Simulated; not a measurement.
# Li3ClO (Pm-3m): scan of the energy under strain from a Python script

What does a strain cost in Li3ClO (Pm-3m)? Aim: a scan of the energy under strain, for Li3ClO (Pm-3m), run from a script.

Computed with the Python package of the program. Level of theory: DFT PBEsol, plane waves, PAW.

### 1 Starting point

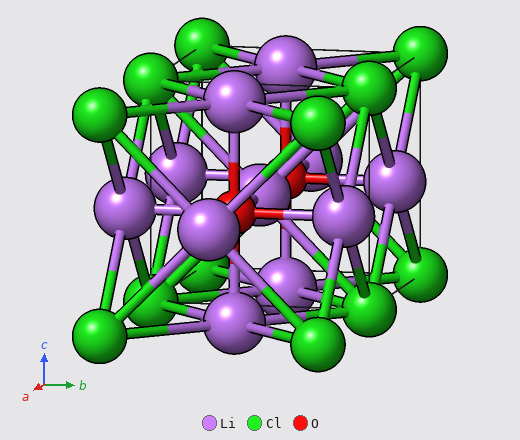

The structure that the script starts from, seen slightly off an axis (lithium purple, chlorine green, oxygen red). 2×1×1 cells are drawn. Atoms on cell faces are repeated.

No structure file is read: the coordinates are typed or built in the script.

### 2 Script

The input, li3clo_strain.py:

```python
"""Energy of Li3ClO under tetragonal strain, ions carried with the cell."""

import warnings

import dft
import numpy as np

VECTORS = np.array([
    [3.90834, 0.0, 0.0],
    [0.0, 3.90834, 0.0],
    [0.0, 0.0, 3.90834],
])
SITES = [
    ("Li", [0.0, 0.5, 0.5]),
    ("Li", [0.5, 0.0, 0.5]),
    ("Li", [0.5, 0.5, 0.0]),
    ("Cl", [0.0, 0.0, 0.0]),
    ("O", [0.5, 0.5, 0.5]),
]


def on_lattice(cell):
    crystal = dft.Crystal(lattice=dft.Lattice.of(cell))
    for symbol, position in SITES:
        crystal = crystal.atom(symbol, position)
    return crystal

warnings.simplefilter("ignore", dft.DeckWarning)

# clamped ions: the fractional positions stay as typed
values = np.linspace(-0.01, 0.01, 5)
energies = []
for d in values:
    strain = np.diag([d, d, (1 + d) ** -2 - 1])
    cell = VECTORS @ (np.eye(3) + strain)
    calculation = (
        on_lattice(cell).calculation()
        .functional("PBEsol")
        .occupations("gaussian", width=0.02)
        .basis(520)  # cutoff of the orbital basis
        .kpoints(6, 6, 6)
    )
    summary = calculation.run(threads=1, backend="cpu").report
    energies.append(summary["free_energy_ev"] / len(SITES))
    print(f"d = {d:+.4f}  F = {energies[-1]:.5f} eV/atom")
energies = np.array(energies)

for value, e in zip(values, energies):
    print(f"strain {value:7.3f}   E - Emin = {1000 * (e - energies.min()):9.3f} meV/atom")
np.savetxt("strain.csv", np.column_stack([values, energies]), fmt="%.6f", delimiter=",", header="strain,energy_eV_per_atom")
curvature = 2 * np.polyfit(values, energies, 3)[1]
volume = abs(np.linalg.det(VECTORS)) / len(SITES)
print(f"d2E/dd2 over the volume: {curvature / volume * 160.21766:.1f} GPa")
```

### 3 Launch

On the command line:

```bash
python li3clo_strain.py
```

The log of the run:

```text
d = -0.0100  F = -447.45437 eV/atom
d = -0.0050  F = -447.45528 eV/atom
d = +0.0000  F = -447.45559 eV/atom
d = +0.0050  F = -447.45527 eV/atom
d = +0.0100  F = -447.45430 eV/atom
strain  -0.010   E - Emin =     1.225 meV/atom
strain  -0.005   E - Emin =     0.310 meV/atom
strain   0.000   E - Emin =     0.000 meV/atom
strain   0.005   E - Emin =     0.319 meV/atom
strain   0.010   E - Emin =     1.292 meV/atom
d2E/dd2 over the volume: 337.8 GPa
```

It took 11 s on 1 thread of Arm Neoverse V1, shared host; peak memory 0.39 GiB.

strain.csv, as written:

```csv
# strain,energy_eV_per_atom
-0.010000,-447.454367
-0.005000,-447.455282
0.000000,-447.455592
0.005000,-447.455273
0.010000,-447.454300
```

### 4 Run by run

One row for each of the 5 runs:

```tsv
run	strain	energy from run 3 (meV/atom)	SCF cycles	CPU time (s)
1	-0.010	1.23	6	2.4
2	-0.005	0.31	6	2.2
3	0.000	0.00	6	1.1
4	0.005	0.32	6	2.2
5	0.010	1.29	6	2.2
```

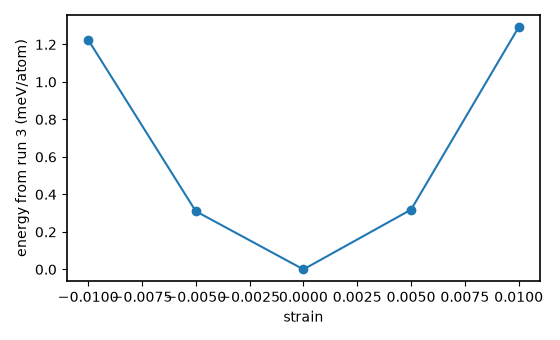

Energy against strain; lines join the points.

### 5 Outcome

```
                  quantity          value
curvature under the strain      337.8 GPa
             runs compared              5
           range of energy  1.29 meV/atom
      lowest point, strain          0.000
```

What this shows: Against the unstrained cell the energy per atom changes by +1.23 meV at one end of the scan and +1.29 meV at the other, and its second derivative over the volume is 337.8 GPa. The curvature belongs to this strain pattern and to the cell's stress; it equals a single elastic constant only for simple patterns. This cell is a computed structure, which may not be the phase found in nature. The ions keep their fractional positions (clamped ions).
